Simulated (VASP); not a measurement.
# Electronic density of states of CaC₄O₄

CaC₄O₄ in the tetragonal space group I4₁/amd, with a = 6.895 Å and c = 10.227 Å. A PBEsol calculation by VASP (6 × 6 × 6 k-points). The cell was relaxed with PBEsol. Zero is the top of the valence band.

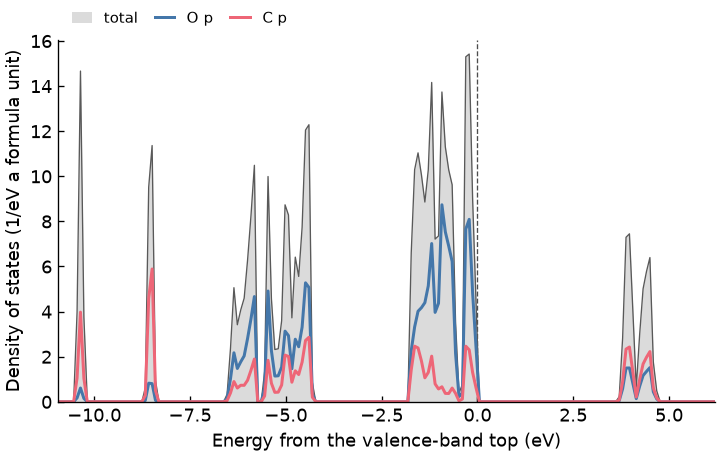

On the mesh of the run the filled and the empty states are 3.70 eV apart. From about −1.7 eV up to zero the filled states follow one another without a break and hold 16 electrons a formula unit; taken together they are mainly O p (about 50 %). Below them, between −5.6 and −4.3 eV, lie states for 8 electrons: a mix of O p (45 %) and C p (20 %). The next group, from −6.5 to −5.8 eV, holds 4 electrons: mainly O p (about 45 %). The run's other 22 electrons a formula unit lie deeper. In the first eV above the gap the states are a mix of C p (35 %) and O p (20 %). PBEsol as a rule gives too small a gap, so the measured one is probably larger. Shares are parts of the total, and like the curves by orbital they count only what lies inside spheres round the atoms.

Run time: 1.7 min on 8 MPI ranks of Intel Xeon Platinum 8559C (Emerald Rapids), shared host (VASP, SCF and DOS, PBEsol, CaC4O4, 18 atoms, k-mesh 6×6×6, cutoff 520 eV).
